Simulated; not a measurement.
# C2H5NSi: one molecule under many settings

Aim: run C2H5NSi under a spread of inputs, and see what each costs and gives.

Computed with an electronic-structure code, Gaussian basis. Level: the settings change from run to run.

## 1. The geometry

An earlier PBE0-D4 in a triple-zeta def2 set relaxation fixed the geometry.

SMILES `[SiH3]C1=NC1`, 9 atoms, charge 0, spin multiplicity 1.

Atoms are counted from 1 here; the program's logs count them from 0.

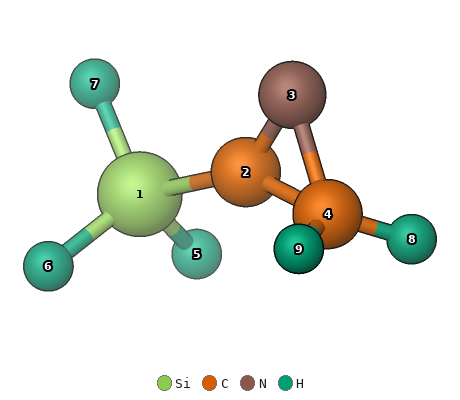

The structure; silicon green, carbon orange, nitrogen brown, hydrogen teal; atoms are numbered from 1 in the order of the file.

## 2. PBE/def2-TZVPP

Options: charge -1, multiplicity 2.

File in.yaml:

```yaml
crystal:
  periodic: [false, false, false]
  atoms:
    - {symbol: Si, position_ang: [-0.350717, 1.219762, -0.832053]}
    - {symbol: C, position_ang: [0.368684, -0.207776, 0.116489]}
    - {symbol: N, position_ang: [1.470435, -0.732618, 0.413229]}
    - {symbol: C, position_ang: [0.234857, -1.398049, 0.953593]}
    - {symbol: H, position_ang: [-1.258415, 0.664452, -1.865450]}
    - {symbol: H, position_ang: [-1.128764, 2.049183, 0.120285]}
    - {symbol: H, position_ang: [0.739597, 2.007922, -1.452850]}
    - {symbol: H, position_ang: [-0.040625, -2.350327, 0.509747]}
    - {symbol: H, position_ang: [0.053548, -1.298948, 2.019909]}
basis:
  gaussian: {orbitals: def2-TZVPP}
total_charge: -1
magnetization: {spin_polarized: true, initial_magnetization: 1}
hamiltonian: {xc: {name: PBE}}
output: {forces: true}
```

Launch:

```bash
$ dft run in.yaml --threads 2 --pin off --events-out ev --progress --plain --max-ram 4352MiB
```

The program printed (excerpt; [...] marks lines left out):

```text
Functional definition: PBE
  name "PBE"
  cite "Perdew, Burke & Ernzerhof, Phys. Rev. Lett. 77, 3865 (1996) doi:10.1103/PhysRevLett.77.3865"
  parent pbe
[...]
1098 factors; their error is unknown
[...]
mean field -11512.86921568 eV, -423.0901399733 hartree, gradient 1.8e-5 eV, S^2 0.752312; 6 other end points of the search recorded, 0 dependent functions left out
[...]
reference -11512.86925811 eV, -423.0901415325 hartree; 20, 19 occupied and 185, 186 virtual orbitals, 1098 factors
Total energy: -11512.86925811 eV, -423.0901415325 hartree
Atom 0 at    -0.350717     1.219762    -0.832053 Å, force     1.200695    -2.345047     1.551368 eV/Å
Atom 1 at     0.368684    -0.207776     0.116489 Å, force    -4.207271     3.615770    -2.260117 eV/Å
Atom 2 at     1.470435    -0.732618     0.413229 Å, force     4.665497    -2.478035     1.436978 eV/Å
Atom 3 at     0.234857    -1.398049     0.953593 Å, force     0.177394     0.184233    -0.140323 eV/Å
Atom 4 at    -1.258415     0.664452    -1.865450 Å, force    -0.865974     0.400971    -0.646947 eV/Å
Atom 5 at    -1.128764     2.049183     0.120285 Å, force    -0.828807     0.803558    -0.077759 eV/Å
Atom 6 at     0.739597     2.007922    -1.452850 Å, force     0.190666     0.335310    -0.243852 eV/Å
Atom 7 at    -0.040625    -2.350327     0.509747 Å, force    -0.183613    -0.452508    -0.088571 eV/Å
Atom 8 at     0.053548    -1.298948     2.019909 Å, force    -0.148587    -0.064252     0.469223 eV/Å
Dipole moment:    -0.393707     0.133471    -0.067878 e Å
```

Run time: 5.5 s. Hardware: 2 threads of Intel Xeon 6975P-C, shared host.

Largest force 5.990 eV/Å, ⟨S²⟩ 0.752.

## 3. SPW92/aug-pcseg-2

Options: charge +1, multiplicity 2.

in.yaml, as its differences from that of step 2:

```diff
@@ -13,6 +13,5 @@
 basis:
-  gaussian: {orbitals: def2-TZVPP}
-total_charge: -1
+  gaussian: {orbitals: aug-pcseg-2}
+total_charge: 1
 magnetization: {spin_polarized: true, initial_magnetization: 1}
-hamiltonian: {xc: {name: PBE}}
-output: {forces: true}
+hamiltonian: {xc: {name: SPW92}}
```

Launched as before.

The program printed:

```text
Functional definition: SPW92
  name "SPW92"
  cite "Dirac, Proc. Camb. Phil. Soc. 26, 376 (1930) doi:10.1017/S0305004100016108"
  cite "Slater, Phys. Rev. 81, 385 (1951) doi:10.1103/PhysRev.81.385"
  cite "Perdew & Wang, Phys. Rev. B 45, 13244 (1992) doi:10.1103/PhysRevB.45.13244"
  exchange = slater_x
  correlation = pw_c
1227 factors; their error is unknown
mean field evaluation 1: about -11421.2002 eV, gradient 7.0e1 eV
mean field evaluation 2: about -10984.9647 eV, gradient 2.0e2 eV
mean field evaluation 4: about -11430.3463 eV, gradient 5.9e1 eV
mean field evaluation 8: about -11448.6618 eV, gradient 1.4e0 eV
mean field evaluation 16: about -11448.6286 eV, gradient 4.7e-3 eV
mean field evaluation 32: about -11444.6738 eV, gradient 1.6e1 eV
mean field -11448.62861559 eV, -420.7293414637 hartree, gradient 1.7e-5 eV, S^2 0.752591; 5 other end points of the search recorded, 0 dependent functions left out
reference -11448.62866417 eV, -420.7293432489 hartree; 19, 18 occupied and 284, 285 virtual orbitals, 1227 factors
Total energy: -11448.62866417 eV, -420.7293432489 hartree
```

Wall time 6.5 s (2 threads of Intel Xeon 6975P-C, shared host); peak memory 0.66 GiB.

⟨S²⟩ 0.753.

## 4. LC-wPBE/def2-TZVPD

This run has density fitting with cc-pVTZ-jkfit, a grid of angular degree 23.

in.yaml, as its differences from that of step 3:

```diff
@@ -13,5 +13,3 @@
 basis:
-  gaussian: {orbitals: aug-pcseg-2}
-total_charge: 1
-magnetization: {spin_polarized: true, initial_magnetization: 1}
-hamiltonian: {xc: {name: SPW92}}
+  gaussian: {orbitals: def2-TZVPD, fitting: {mean_field: cc-pVTZ-jkfit}, final_grid: {core_spheres: 8, valence_spheres: 7, degree: 23}}
+hamiltonian: {xc: {name: LC-wPBE}}
```

Launched as before.

The program printed (excerpt; [...] marks lines left out):

```text
Functional definition: LC-wPBE
  name "LC-wPBE"
  cite "Vydrov & Scuseria, J. Chem. Phys. 125, 234109 (2006) doi:10.1063/1.2409292"
  cite "Heyd & Scuseria, J. Chem. Phys. 120, 7274 (2004) doi:10.1063/1.1668634"
  cite "Ernzerhof & Perdew, J. Chem. Phys. 109, 3313 (1998) doi:10.1063/1.476928"
  cite "Perdew, Burke & Ernzerhof, Phys. Rev. Lett. 77, 3865 (1996) doi:10.1103/PhysRevLett.77.3865"
  parent pbe
[...]
508 factors; integrals over basis functions are off by at most 5.2e-1 eV
508 factors; integrals over basis functions are off by at most 1.7e-3 eV
[...]
mean field -11517.42166206 eV, -423.2574392917 hartree, gradient 1.2e-5 eV, S^2 0.000000; 0 other end points of the search recorded, 0 dependent functions left out
reference -11517.42166206 eV, -423.2574392920 hartree; 19, 19 occupied and 180, 180 virtual orbitals, 508 factors
Total energy: -11517.42166206 eV, -423.2574392920 hartree
```

Wall time 1.3 s (2 threads of Intel Xeon 6975P-C, shared host).

## 5. revPBE/def2-TZVP

Options: charge +1, multiplicity 2.

in.yaml, as its differences from that of step 4:

```diff
@@ -13,3 +13,5 @@
 basis:
-  gaussian: {orbitals: def2-TZVPD, fitting: {mean_field: cc-pVTZ-jkfit}, final_grid: {core_spheres: 8, valence_spheres: 7, degree: 23}}
-hamiltonian: {xc: {name: LC-wPBE}}
+  gaussian: {orbitals: def2-TZVP}
+total_charge: 1
+magnetization: {spin_polarized: true, initial_magnetization: 1}
+hamiltonian: {xc: {name: revPBE}}
```

Same command.

The program printed:

```text
Functional definition: revPBE
  name "revPBE"
  cite "Zhang & Yang, Phys. Rev. Lett. 80, 890 (1998) doi:10.1103/PhysRevLett.80.890"
  cite "Perdew, Burke & Ernzerhof, Phys. Rev. Lett. 77, 3865 (1996) doi:10.1103/PhysRevLett.77.3865"
  parameter kappa = 1.245
  parameter beta = 0.06672455060314922
  exchange = pbe_x(kappa = kappa, mu = beta*pi^2/3)
  correlation = pbe_c(beta = beta)
987 factors; their error is unknown
mean field evaluation 1: about -11488.1946 eV, gradient 6.2e1 eV
mean field evaluation 2: about -11127.6168 eV, gradient 2.0e2 eV
mean field evaluation 4: about -11500.3730 eV, gradient 4.5e1 eV
mean field evaluation 8: about -11510.1620 eV, gradient 3.9e-1 eV
mean field evaluation 16: about -11510.1344 eV, gradient 1.1e-3 eV
mean field evaluation 32: about -11510.0025 eV, gradient 1.4e0 eV
mean field -11510.13435183 eV, -422.9896355806 hartree, gradient 1.6e-5 eV, S^2 0.754574; 5 other end points of the search recorded, 0 dependent functions left out
reference -11510.13440701 eV, -422.9896376083 hartree; 19, 18 occupied and 141, 142 virtual orbitals, 987 factors
Total energy: -11510.13440701 eV, -422.9896376083 hartree
```

Wall time 3.9 s (2 threads of Intel Xeon 6975P-C, shared host).

⟨S²⟩ 0.755.

## 6. wB97X-V/STO-3G

This run has density fitting with def2-universal-jkfit.

in.yaml, as its differences from that of step 5:

```diff
@@ -13,5 +13,3 @@
 basis:
-  gaussian: {orbitals: def2-TZVP}
-total_charge: 1
-magnetization: {spin_polarized: true, initial_magnetization: 1}
-hamiltonian: {xc: {name: revPBE}}
+  gaussian: {orbitals: STO-3G, fitting: {mean_field: def2-universal-jkfit}}
+hamiltonian: {xc: {name: wB97X-V}}
```

The command is unchanged.

The program printed (excerpt; [...] marks lines left out):

```text
Functional definition: wB97X-V
  name "wB97X-V"
  cite "Mardirossian & Head-Gordon, Phys. Chem. Chem. Phys. 16, 9904 (2014) doi:10.1039/C3CP54374A"
  cite "Becke, J. Chem. Phys. 107, 8554 (1997) doi:10.1063/1.475007"
  cite "Vydrov & Van Voorhis, J. Chem. Phys. 133, 244103 (2010) doi:10.1063/1.3521275"
[...]
      + integral(e_c_pw_opposite_spin*poly(b97_u_opposite, cos0, cos1)) + vv10(b, c)
445 factors; integrals over basis functions are off by at most 7.5e-3 eV
445 factors; integrals over basis functions are off by at most 3.0e-7 eV
[...]
mean field -11382.39284586 eV, -418.2952218223 hartree, gradient 3.8e-5 eV, S^2 0.000000; 0 other end points of the search recorded, 0 dependent functions left out
reference -11382.39284473 eV, -418.2952217809 hartree; 19, 19 occupied and 10, 10 virtual orbitals, 445 factors
Total energy: -11382.39284473 eV, -418.2952217809 hartree
```

Run time: 1.1 s. Hardware: 2 threads of Intel Xeon 6975P-C, shared host.

## 7. RPA/def2-mTZVP

This run has density fitting with cc-pVTZ-jkfit.

in.yaml, as its differences from that of step 6:

```diff
@@ -13,3 +13,4 @@
 basis:
-  gaussian: {orbitals: STO-3G, fitting: {mean_field: def2-universal-jkfit}}
-hamiltonian: {xc: {name: wB97X-V}}
+  gaussian: {orbitals: def2-mTZVP, fitting: {mean_field: cc-pVTZ-jkfit}}
+hamiltonian: {xc: {name: HF}}
+correlation: {method: rpa}
```

Launched as before.

The program printed:

```text
Functional definition: HF
  name "HF"
  cite "Fock, Z. Phys. 61, 126 (1930) doi:10.1007/BF01340294"
  parent pbe
  exchange = exact_x
  correlation = 0
508 factors; integrals over basis functions are off by at most 1.7e-1 eV
mean field evaluation 1: about -11479.9072 eV, gradient 2.9e1 eV
mean field evaluation 2: about -11481.9435 eV, gradient 1.7e1 eV
mean field evaluation 4: about -11482.6169 eV, gradient 1.5e0 eV
mean field evaluation 8: about -11482.6255 eV, gradient 1.3e-6 eV
mean field -11482.62548520 eV, -421.9787033779 hartree, gradient 1.3e-6 eV, S^2 0.000000; 0 other end points of the search recorded, 0 dependent functions left out; unrestricted orbitals would lower it
8 core orbitals not correlated: weight in the atoms' cores, before any rotation towards them, 1.000 or more for the frozen orbitals, at most 0.000 for the correlated occupied ones
reference -11482.62548520 eV, -421.9787033779 hartree; 11, 11 occupied and 75, 75 virtual orbitals, 508 factors
Total energy: -11498.44534662 eV, -422.5600725619 hartree
```

It took 0.35 s on 2 threads of Intel Xeon 6975P-C, shared host.

## 8. B3LYP5/def2-TZVP

Options: unrestricted orbitals, density fitting with cc-pVTZ-jkfit, finite nuclei, relativity set to none.

in.yaml, as its differences from that of step 7:

```diff
@@ -13,4 +13,4 @@
 basis:
-  gaussian: {orbitals: def2-mTZVP, fitting: {mean_field: cc-pVTZ-jkfit}}
-hamiltonian: {xc: {name: HF}}
-correlation: {method: rpa}
+  gaussian: {orbitals: def2-TZVP, fitting: {mean_field: cc-pVTZ-jkfit}, nuclear_model: gaussian}
+magnetization: {spin_polarized: true, initial_magnetization: 0}
+hamiltonian: {xc: {name: B3LYP5}, pseudopotentials: {relativity: none}}
```

The command is unchanged.

The program printed (excerpt; [...] marks lines left out):

```text
Functional definition: B3LYP5
  name "B3LYP5"
  cite "Stephens, Devlin, Chabalowski & Frisch, J. Phys. Chem. 98, 11623 (1994) doi:10.1021/j100096a001"
  cite "Becke, Phys. Rev. A 38, 3098 (1988) doi:10.1103/PhysRevA.38.3098"
  cite "Lee, Yang & Parr, Phys. Rev. B 37, 785 (1988) doi:10.1103/PhysRevB.37.785"
  cite "Vosko, Wilk & Nusair, Can. J. Phys. 58, 1200 (1980) doi:10.1139/p80-159"
[...]
508 factors; integrals over basis functions are off by at most 5.2e-1 eV
[...]
mean field -11519.22372153 eV, -423.3236637561 hartree, gradient 1.4e-5 eV, S^2 0.000000; 0 other end points of the search recorded, 0 dependent functions left out
reference -11519.22398610 eV, -423.3236734789 hartree; 19, 19 occupied and 141, 141 virtual orbitals, 508 factors
Total energy: -11519.22398610 eV, -423.3236734789 hartree
```

It took 1.8 s on 2 threads of Intel Xeon 6975P-C, shared host.

⟨S²⟩ 0.000.

## 9. RPBE/def2-SVP

Options: D3(BJ) with three-body dispersion.

in.yaml, as its differences from that of step 8:

```diff
@@ -13,4 +13,3 @@
 basis:
-  gaussian: {orbitals: def2-TZVP, fitting: {mean_field: cc-pVTZ-jkfit}, nuclear_model: gaussian}
-magnetization: {spin_polarized: true, initial_magnetization: 0}
-hamiltonian: {xc: {name: B3LYP5}, pseudopotentials: {relativity: none}}
+  gaussian: {orbitals: def2-SVP}
+hamiltonian: {xc: {name: RPBE}, dispersion: d3bjatm}
```

The command is unchanged.

The program printed:

```text
Functional definition: RPBE
  name "RPBE"
  cite "Hammer, Hansen & Nørskov, Phys. Rev. B 59, 7413 (1999) doi:10.1103/PhysRevB.59.7413"
  cite "Perdew, Burke & Ernzerhof, Phys. Rev. Lett. 77, 3865 (1996) doi:10.1103/PhysRevLett.77.3865"
  parameter kappa = 0.804
  parameter beta = 0.06672455060314922
  exchange = rpbe_x(kappa = kappa, mu = beta*pi^2/3)
  correlation = pbe_c(beta = beta)
974 factors; their error is unknown
mean field evaluation 1: about -11510.3821 eV, gradient 4.2e1 eV
mean field evaluation 2: about -11501.8819 eV, gradient 7.1e1 eV
mean field evaluation 4: about -11515.1092 eV, gradient 8.1e0 eV
mean field evaluation 8: about -11515.2511 eV, gradient 1.4e-1 eV
mean field evaluation 16: about -11515.1771 eV, gradient 8.9e-5 eV
mean field -11515.17714251 eV, -423.1749547197 hartree, gradient 9.6e-6 eV, S^2 0.000000; 0 other end points of the search recorded, 0 dependent functions left out
reference -11515.17717584 eV, -423.1749559446 hartree; 19, 19 occupied and 66, 66 virtual orbitals, 974 factors
Total energy: -11516.13429818 eV, -423.2101295418 hartree
```

It took 0.55 s on 2 threads of Intel Xeon 6975P-C, shared host.

## 10. revPBE0/def2-TZVPD

in.yaml, as its differences from that of step 9:

```diff
@@ -13,3 +13,3 @@
 basis:
-  gaussian: {orbitals: def2-SVP}
-hamiltonian: {xc: {name: RPBE}, dispersion: d3bjatm}
+  gaussian: {orbitals: def2-TZVPD}
+hamiltonian: {xc: {name: revPBE0}}
```

Launched as before.

The program printed (excerpt; [...] marks lines left out):

```text
Functional definition: revPBE0
  name "revPBE0"
  cite "Zhang & Yang, Phys. Rev. Lett. 80, 890 (1998) doi:10.1103/PhysRevLett.80.890"
  cite "Adamo & Barone, J. Chem. Phys. 110, 6158 (1999) doi:10.1063/1.478522"
  cite "Perdew, Burke & Ernzerhof, Phys. Rev. Lett. 77, 3865 (1996) doi:10.1103/PhysRevLett.77.3865"
[...]
1078 factors; their error is unknown
[...]
mean field -11519.32090586 eV, -423.3272352141 hartree, gradient 5.7e-5 eV, S^2 0.000000; 0 other end points of the search recorded, 0 dependent functions left out
reference -11519.32095159 eV, -423.3272368949 hartree; 19, 19 occupied and 180, 180 virtual orbitals, 1078 factors
Total energy: -11519.32095159 eV, -423.3272368949 hartree
```

It took 1.7 s on 2 threads of Intel Xeon 6975P-C, shared host.

## 11. All runs side by side

```
             level  charge  multiplicity  geometry  functions  energy (eV)    time
    PBE/def2-TZVPP      -1             2   relaxed        205   -11512.869   5.5 s
 SPW92/aug-pcseg-2       1             2   relaxed        303   -11448.629   6.5 s
LC-wPBE/def2-TZVPD       0             1   relaxed        199   -11517.422   1.3 s
  revPBE/def2-TZVP       1             2   relaxed        160   -11510.134   3.9 s
    wB97X-V/STO-3G       0             1   relaxed         29   -11382.393   1.1 s
    RPA/def2-mTZVP       0             1   relaxed         94   -11498.445  0.35 s
  B3LYP5/def2-TZVP       0             1   relaxed        160   -11519.224   1.8 s
     RPBE/def2-SVP       0             1   relaxed         85   -11516.134  0.55 s
revPBE0/def2-TZVPD       0             1   relaxed        199   -11519.321   1.7 s
```

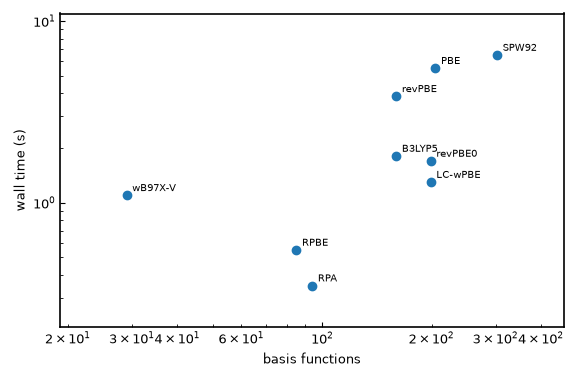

Wall time against the number of basis functions (shared host).

## 12. What came out

| quantity | value |
| --- | --- |
| runs | 9 |
| quickest | RPA/def2-mTZVP, 0.35 s |
| slowest | SPW92/aug-pcseg-2, 6.5 s |
| spread of total energies, same state and geometry | 136.9 eV |

In words: SPW92/aug-pcseg-2 took 19 times as long as RPA/def2-mTZVP. The jobs differ in tasks and options as well as level. Total energies at one charge and spin differ by 137 eV between levels, so only differences within one level mean anything.
